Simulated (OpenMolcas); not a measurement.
## Multiconfigurational calculation, with input and output: Cr³⁺

System: Cr³⁺, among 6 point charges of −2 e at 2.08 Å, octahedron (Oh), whose field is part of the energies.
Method: state-averaged CASSCF, active space 3 electrons in the shell 3d, basis ANO-RCC-VTZP, DKH2 scalar Hamiltonian, spin-orbit coupling by RASSI with atomic mean-field integrals (OpenMolcas).

## Input file
```
&GATEWAY
Coord
1

Cr 0.0 0.0 0.0
Basis=ANO-RCC-VTZP
Group=XYZ
NoMove
AngMom=0.0 0.0 0.0
AMFI
XField
3 Angstrom 0
2.080000 0.000000 0.000000 -2.000000
0.000000 2.080000 0.000000 -2.000000
0.000000 0.000000 2.080000 -2.000000
&SEWARD
&RASSCF
FileOrb=start.orb
Symmetry=1
Spin=4
nActEl=3 0 0
Inactive=3 6
Ras2=5 0
CIRoot=10 10 1
SDav=10
CIMx=300
Iter=120 100
PrWF=0.3
OrbListing=Nothing
MaxOrb=0
>>> COPY $Project.JobIph JOB001
&RASSCF
FileOrb=start.orb
Symmetry=1
Spin=2
nActEl=3 0 0
Inactive=3 6
Ras2=5 0
CIRoot=40 40 1
SDav=40
CIMx=300
Iter=120 100
PrWF=0.3
OrbListing=Nothing
MaxOrb=0
>>> COPY $Project.JobIph JOB002
&RASSI
NrOfJobIphs=2 10 40
1 2 3 4 5 6 7 8 9 10
1 2 3 4 5 6 7 8 9 10 11 12 13 14 15 16 17 18 19 20 21 22 23 24 25 26 27
28 29 30 31 32 33 34 35 36 37 38 39 40
IphNames
JOB001
JOB002
EJob
SpinOrbit
DIPRint=1.0
SOCoupling=1000.0
Subsets=2
Property=9
'ANGMOM' 1 'ANGMOM' 2 'ANGMOM' 3 'MLTPL  1' 1 'MLTPL  1' 2 'MLTPL  1' 3
'AMFI' 1 'AMFI' 2 'AMFI' 3
SOProperty=3
'ANGMOM' 1 'ANGMOM' 2 'ANGMOM' 3
```

The file start.orb holds starting orbitals from an earlier step. A driver script formed the levels outside the program, from RASSI's spin-orbit matrix and the active-space energies, averaged over the components of each term or state.

Hardware: 1 thread of Arm Neoverse V1, 24 GiB of memory available, shared host.

Launched with:
```bash
OMP_NUM_THREADS=1 MOLCAS_MEM=1689 MOLCAS_PROJECT=a pymolcas a.inp > a.log  # once for each step of the input, in one work folder
```

## Output (extracts)
```
--- SEWARD ---
Basis set label: CR.ANO-RCC...6S5P3D2F1G.

      Electronic valence basis set:
      ------------------
      Associated Effective Charge  24.000000 au
      Associated Actual Charge     24.000000 au
      Nuclear Model: Point charge

      Shell  nPrim  nBasis  Cartesian Spherical Contaminant
         s      21       6        X
         p      15       5        X
         d      10       3                 X
         f       6       2                 X
         g       4       1                 X
                  Relativistic Douglas-Kroll-Hess integrals:
                    - DKH order of Hamiltonian: 2
                    - DKH order of Properties : 0
                  Atomic mean-field integrals
--- RASSCF ---
Wave function specifications:
      -----------------------------

      Number of closed shell electrons          18
      Number of electrons in active shells       3
      Max number of holes in RAS1 space          0
      Max nr of electrons in RAS3 space          0
      Number of inactive orbitals                9
      Number of active orbitals                  5
      Number of secondary orbitals              45
      Spin quantum number                      1.5
      State symmetry                             1
Orbital specifications:
      -----------------------

      Symmetry species                           1   2
                                                ag  au
      Frozen orbitals                            0   0
      Inactive orbitals                          3   6
      Active orbitals                            5   0
      RAS1 orbitals                              0   0
      RAS2 orbitals                              5   0
      RAS3 orbitals                              0   0
      Secondary orbitals                        22  23
      Deleted orbitals                           0   0
      Number of basis functions                 30  29
      Number of CSFs                            10
      Number of root(s) required                10
      Iter CI   SX   CI       RASSCF       Energy    max ROT     max BLB   max BLB  Level Ln srch  Step   QN
          iter iter root      energy       change     param      element    value   shift minimum  type update
 Nr of preliminary CI iterations:   1
      Total energies have been shifted. Add                -1000.00 au
        1   1   10    0   -56.65332715    0.00E+00   2.37E-01*   4  10 2 -3.81E-01*  0.10   0.00    SX    NO
        2   1   10    0   -56.89111857   -2.38E-01* -2.97E-02    5  11 2  1.95E-01*  0.38   0.00    SX    NO
        3   1   10    0   -56.91024726   -1.91E-02*  1.79E-02    4  10 2 -4.23E-02*  0.29   0.00    SX    NO
        4   1    9    0   -56.91191768   -1.67E-03*  5.57E-03    6  12 2  1.91E-02*  0.32   0.00    SX    NO
        5   1    8    0   -56.91212472   -2.07E-04*  1.55E-03    5  11 2 -5.67E-03*  0.31   0.75    QN   YES
        6   1    7    0   -56.91215216   -2.74E-05*  4.71E-05    3  10 1  1.47E-04*  0.31   1.01    QN   YES
        7   1    5    0   -56.91215220   -3.33E-08* -1.22E-05    3  10 1  4.42E-05   0.31   1.30    QN   YES
        8   1    3    0   -56.91215220   -2.07E-09   1.87E-07    6   9 2 -1.10E-06   0.31   1.00    QN   YES
      Convergence after  8 iterations
        9   1    3    0   -56.91215220   -2.27E-13   1.87E-07    4  13 2  1.75E-07   0.31   1.00    QN   YES
      Natural orbitals and occupation numbers for root  1
      sym 1:   1.000000  -0.000000   1.000000   1.000000  -0.000000
      Natural orbitals and occupation numbers for root  2
      sym 1:   0.941545   0.941545   1.000000   0.058455   0.058455
      Natural orbitals and occupation numbers for root  3
      sym 1:   0.928717   0.071283   0.071283   0.928717   1.000000
::    RASSCF root number  1 Total energy:  -1056.95508865
::    RASSCF root number  2 Total energy:  -1056.93928747
::    RASSCF root number  3 Total energy:  -1056.93928747
::    RASSCF root number  4 Total energy:  -1056.93928747
::    RASSCF root number  5 Total energy:  -1056.92703104
::    RASSCF root number  6 Total energy:  -1056.92703104
::    RASSCF root number  7 Total energy:  -1056.92703104
::    RASSCF root number  8 Total energy:  -1056.85582594
::    RASSCF root number  9 Total energy:  -1056.85582594
::    RASSCF root number 10 Total energy:  -1056.85582594
--- RASSCF ---
Wave function specifications:
      -----------------------------

      Number of closed shell electrons          18
      Number of electrons in active shells       3
      Max number of holes in RAS1 space          0
      Max nr of electrons in RAS3 space          0
      Number of inactive orbitals                9
      Number of active orbitals                  5
      Number of secondary orbitals              45
      Spin quantum number                      0.5
      State symmetry                             1
Orbital specifications:
      -----------------------

      Symmetry species                           1   2
                                                ag  au
      Frozen orbitals                            0   0
      Inactive orbitals                          3   6
      Active orbitals                            5   0
      RAS1 orbitals                              0   0
      RAS2 orbitals                              5   0
      RAS3 orbitals                              0   0
      Secondary orbitals                        22  23
      Deleted orbitals                           0   0
      Number of basis functions                 30  29
      Number of CSFs                            40
      Number of root(s) required                40
      Iter CI   SX   CI       RASSCF       Energy    max ROT     max BLB   max BLB  Level Ln srch  Step   QN
          iter iter root      energy       change     param      element    value   shift minimum  type update
 Nr of preliminary CI iterations:   1
      Total energies have been shifted. Add                -1000.00 au
        1   1    7    0   -56.79590291    0.00E+00  -1.35E-02    7  15 1 -9.47E-03*  0.30   0.00    SX    NO
        2   1    9    0   -56.79677668   -8.74E-04* -1.10E-03    6  10 2 -1.12E-02*  0.29   0.00    SX    NO
        3   1    8    0   -56.79683256   -5.59E-05* -8.98E-04    6  10 2  1.55E-03*  0.29   0.00    SX    NO
        4   1    8    0   -56.79683823   -5.67E-06*  1.85E-04    6  10 2 -1.15E-03*  0.29   0.00    SX    NO
        5   1    7    0   -56.79683888   -6.49E-07* -7.45E-05    6  10 2  2.80E-04*  0.29   0.76    QN   YES
        6   1    5    0   -56.79683897   -9.09E-08* -7.34E-06    3  10 1 -1.88E-05   0.29   1.04    QN   YES
        7   1    4    0   -56.79683897   -8.51E-10   1.18E-06    3  10 1 -5.18E-06   0.29   1.20    QN   YES
      Convergence after  7 iterations
        8   1    4    0   -56.79683897   -3.00E-11   1.18E-06    3  11 1  1.43E-07   0.29   1.20    QN   YES
      Natural orbitals and occupation numbers for root  1
      sym 1:   0.133712   0.966736   0.858217   0.927725   0.113609
      Natural orbitals and occupation numbers for root  2
      sym 1:   0.113609   0.868383   0.976902   0.907394   0.133712
      Natural orbitals and occupation numbers for root  3
      sym 1:   0.174210   0.883186   0.818464   0.896568   0.227571
::    RASSCF root number  1 Total energy:  -1056.86587641
::    RASSCF root number  2 Total energy:  -1056.86587641
::    RASSCF root number  3 Total energy:  -1056.86347634
::    RASSCF root number  4 Total energy:  -1056.86347634
::    RASSCF root number  5 Total energy:  -1056.86347634
::    RASSCF root number  6 Total energy:  -1056.85927497
::    RASSCF root number  7 Total energy:  -1056.85344414
::    RASSCF root number  8 Total energy:  -1056.85344414
::    RASSCF root number  9 Total energy:  -1056.85344414
::    RASSCF root number 10 Total energy:  -1056.83726877
::    RASSCF root number 11 Total energy:  -1056.83726877
::    RASSCF root number 12 Total energy:  -1056.83726877
::    RASSCF root number 13 Total energy:  -1056.83660248
::    RASSCF root number 14 Total energy:  -1056.83660248
::    RASSCF root number 15 Total energy:  -1056.83660248
::    RASSCF root number 16 Total energy:  -1056.82913930
::    RASSCF root number 17 Total energy:  -1056.82913930
::    RASSCF root number 18 Total energy:  -1056.82367327
::    RASSCF root number 19 Total energy:  -1056.82367327
::    RASSCF root number 20 Total energy:  -1056.82367327
::    RASSCF root number 21 Total energy:  -1056.82079429
::    RASSCF root number 22 Total energy:  -1056.82079429
::    RASSCF root number 23 Total energy:  -1056.82079429
::    RASSCF root number 24 Total energy:  -1056.81363641
::    RASSCF root number 25 Total energy:  -1056.81363641
::    RASSCF root number 26 Total energy:  -1056.81363641
::    RASSCF root number 27 Total energy:  -1056.80486044
::    RASSCF root number 28 Total energy:  -1056.80486044
::    RASSCF root number 29 Total energy:  -1056.75455938
::    RASSCF root number 30 Total energy:  -1056.75202785
--- RASSI ---
SPIN-FREE ENERGIES:
  (Shifted by EMIN (a.u.) =      -1056.9550886500)

 SF State       Relative EMIN(au)   Rel lowest level(eV)    D:o, cm**(-1)      L_eff

     1             0.0000000000        0.0000000000              0.0000         3.0
     2             0.0158011827        0.4299720857           3467.9587         3.0
     3             0.0158011827        0.4299720857           3467.9587         3.0
     4             0.0158011827        0.4299720857           3467.9587         3.0
     5             0.0280576117        0.7634865098           6157.9340         3.0
     6             0.0280576117        0.7634865098           6157.9340         3.0
     7             0.0280576117        0.7634865098           6157.9340         3.0
    11             0.0892122362        2.4275886177          19579.8227         4.0
    12             0.0892122362        2.4275886177          19579.8227         4.0
    13             0.0916123090        2.4928979239          20106.5777         4.1
    14             0.0916123090        2.4928979239          20106.5777         4.1
    15             0.0916123090        2.4928979239          20106.5777         4.1
    16             0.0958136788        2.6072230212          21028.6718         4.0
     8             0.0992627099        2.7010759395          21785.6467         1.0
     9             0.0992627099        2.7010759395          21785.6467         1.0
    10             0.0992627099        2.7010759395          21785.6467         1.0
    17             0.1016445066        2.7658879285          22308.3906         3.9
    18             0.1016445066        2.7658879285          22308.3906         3.9
    19             0.1016445066        2.7658879285          22308.3906         3.9
    20             0.1178198770        3.2060421817          25858.4741         3.8
    21             0.1178198770        3.2060421817          25858.4741         3.8
    22             0.1178198770        3.2060421817          25858.4741         3.8
    23             0.1184861684        3.2241728932          26004.7081         4.5
    24             0.1184861684        3.2241728932          26004.7081         4.5
    25             0.1184861684        3.2241728932          26004.7081         4.5
    26             0.1259493482        3.4272563614          27642.6868         4.1
    27             0.1259493482        3.4272563614          27642.6868         4.1
    28             0.1314153779        3.5759946056          28842.3416         3.7
    29             0.1314153779        3.5759946056          28842.3416         3.7
    30             0.1314153779        3.5759946056          28842.3416         3.7
    31             0.1342943592        3.6543356801          29474.2050         4.5
    32             0.1342943592        3.6543356801          29474.2050         4.5
    33             0.1342943592        3.6543356801          29474.2050         4.5
    34             0.1414522403        3.8491115452          31045.1783         3.0
    35             0.1414522403        3.8491115452          31045.1783         3.0
    36             0.1414522403        3.8491115452          31045.1783         3.0
    37             0.1502282065        4.0879177508          32971.2802         3.4
    38             0.1502282065        4.0879177508          32971.2802         3.4
    39             0.2005292658        5.4566793050          44011.0867         3.0
    40             0.2030608016        5.5255659037          44566.6946         3.0
Eigenvalues of complex Hamiltonian:
   -----------------------------------
  (Shifted by EMIN (a.u.) =      -1056.9550886500)

 SO State       Relative EMIN(au)   Rel lowest level(eV)    D:o, cm**(-1)     J-value

     1            -0.0002136284        0.0000000000              0.0000         2.7
     2            -0.0002136284        0.0000000000              0.0000         2.5
     3            -0.0002136284        0.0000000000              0.0000         2.6
     4            -0.0002136284        0.0000000000              0.0000         2.6
     5             0.0152041873        0.4195401379           3383.8194         2.5
     6             0.0152041873        0.4195401379           3383.8194         2.5
     7             0.0155503422        0.4289594922           3459.7916         2.6
     8             0.0155503422        0.4289594922           3459.7916         2.6
     9             0.0155503422        0.4289594922           3459.7916         2.7
    10             0.0155503422        0.4289594922           3459.7916         2.7
    11             0.0158516930        0.4371596647           3525.9305         2.9
    12             0.0158516930        0.4371596647           3525.9305         2.9
    13             0.0158516930        0.4371596647           3525.9305         2.6
    14             0.0158516930        0.4371596647           3525.9305         2.6
    15             0.0160615042        0.4428689183           3571.9787         2.9
    16             0.0160615042        0.4428689183           3571.9787         2.9
    17             0.0271147493        0.7436430396           5997.8856         2.3
    18             0.0271147493        0.7436430396           5997.8856         2.3
    19             0.0273200436        0.7492293821           6042.9425         2.6
    20             0.0273200436        0.7492293821           6042.9425         2.5
    21             0.0273200436        0.7492293821           6042.9425         2.6
    22             0.0273200436        0.7492293821           6042.9425         2.5
    23             0.0287842965        0.7890737329           6364.3089         3.2
    24             0.0287842965        0.7890737329           6364.3089         3.1
    25             0.0287842965        0.7890737329           6364.3089         3.2
    26             0.0287842965        0.7890737329           6364.3089         3.2
    27             0.0296333460        0.8121775481           6550.6537         3.5
    28             0.0296333460        0.8121775481           6550.6537         3.5
    29             0.0889075837        2.4251117257          19559.8452         3.3
    30             0.0889075837        2.4251117257          19559.8452         3.3
    31             0.0889075837        2.4251117257          19559.8452         2.8
    32             0.0889075837        2.4251117257          19559.8452         2.8
    33             0.0915576425        2.4972234983          20141.4658         3.2
    34             0.0915576425        2.4972234983          20141.4658         3.2
    35             0.0915576425        2.4972234983          20141.4658         3.8
    36             0.0915576425        2.4972234983          20141.4658         3.8
    37             0.0916533273        2.4998272135          20162.4662         3.0
    38             0.0916533273        2.4998272135          20162.4662         3.0
    39             0.0961788586        2.6229731934          21155.7055         3.5
    40             0.0961788586        2.6229731934          21155.7055         3.5
    41             0.0981241051        2.6759060475          21582.6378         0.5
Weights of the five most important spin-orbit-free states for each spin-orbit state.

 SO State  Total energy (au)           Spin-free states, spin, and weights
 -------------------------------------------------------------------------------------------------------
    1        -0.000214       1 1.5  0.9883    2 1.5  0.0052    3 1.5  0.0051    4 1.5  0.0011   17 0.5  0.0001
    2        -0.000214       1 1.5  0.9883    4 1.5  0.0056    2 1.5  0.0040    3 1.5  0.0017   18 0.5  0.0001
    3        -0.000214       1 1.5  0.9883    3 1.5  0.0051    4 1.5  0.0051    2 1.5  0.0011   19 0.5  0.0001
    4        -0.000214       1 1.5  0.9883    2 1.5  0.0048    4 1.5  0.0034    3 1.5  0.0032   18 0.5  0.0001
    5         0.015204       3 1.5  0.3320    2 1.5  0.3320    4 1.5  0.3320    5 1.5  0.0013    6 1.5  0.0013
    6         0.015204       4 1.5  0.3320    2 1.5  0.3320    3 1.5  0.3320    6 1.5  0.0013    7 1.5  0.0013
    7         0.015550       4 1.5  0.3921    2 1.5  0.3700    3 1.5  0.2103    1 1.5  0.0102    5 1.5  0.0075
    8         0.015550       3 1.5  0.4222    4 1.5  0.3508    2 1.5  0.1994    1 1.5  0.0102    7 1.5  0.0074
    9         0.015550       3 1.5  0.4217    4 1.5  0.2842    2 1.5  0.2665    1 1.5  0.0102    7 1.5  0.0079
   10         0.015550       2 1.5  0.4606    4 1.5  0.2694    3 1.5  0.2424    1 1.5  0.0102    6 1.5  0.0088
   11         0.015852       4 1.5  0.3975    3 1.5  0.3272    2 1.5  0.2583    6 1.5  0.0068    7 1.5  0.0052
   12         0.015852       4 1.5  0.4011    2 1.5  0.3164    3 1.5  0.2654    7 1.5  0.0063    6 1.5  0.0056
```

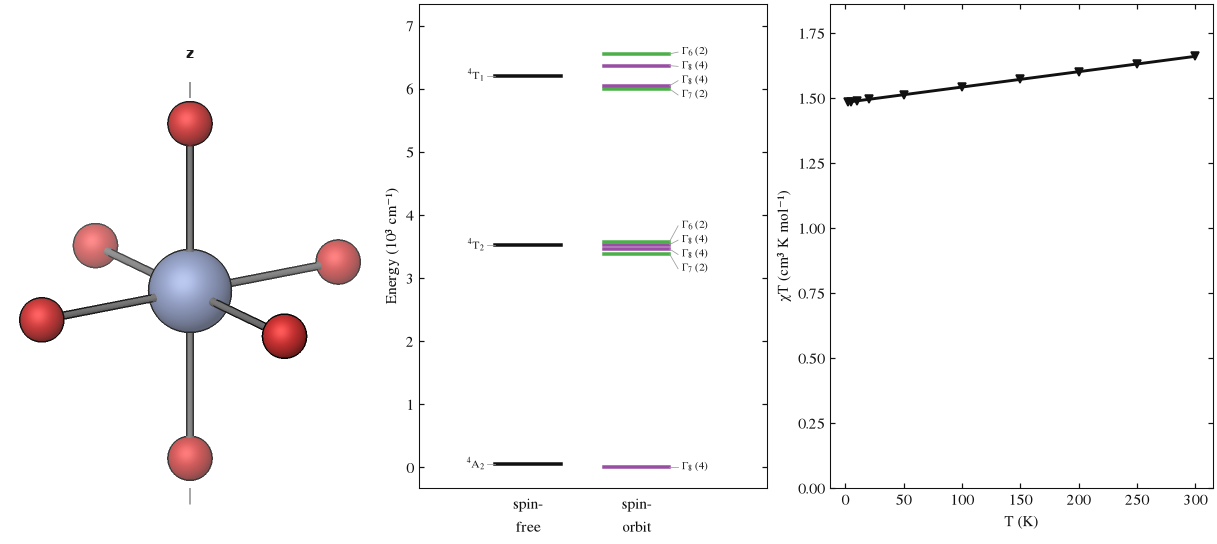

**Figure 1.** Cr³⁺ (3d³) among 6 point charges of −2 e at 2.08 Å, arranged as: octahedron (Oh), with its levels and susceptibility. Labels give the representation in O, Td, D4 or D3 as the site allows (double group for half-integer spin) where it could be assigned and, in brackets, the degeneracy; spin-free states, where drawn, share the zero of the spin-orbit levels. Powder susceptibility by Van Vleck's formula. The ground level is Γ₈, 4-fold degenerate, 100 % from states of spin multiplicity 4. The next level lies at 3,380 cm⁻¹ (Γ₇). The lowest spin-free state is ⁴A₂, from the free-ion F term; of the same spin there follow at 3,470 cm⁻¹ (⁴T₂) and 6,160 cm⁻¹ (⁴T₁) above it. χT is 1.48 cm³ K mol⁻¹ at 2 K and 1.66 at 300 K, an effective moment of 3.64 μB.

## Results in brief

| quantity | value |
| --- | --- |
| outcome | converged |
| energy of the lowest spin-free term | −1056.95509 hartree |
| energy of the lowest spin-orbit level | −1056.95530 hartree |
| largest spread among components of a term | 0.0 cm⁻¹ |
| wall time | 10 s |

## Notes

Without dynamic correlation the splittings between terms come out too large, often by 20 to 50 %. To bear in mind: point charges lack covalency, field too small at true ligand charges.
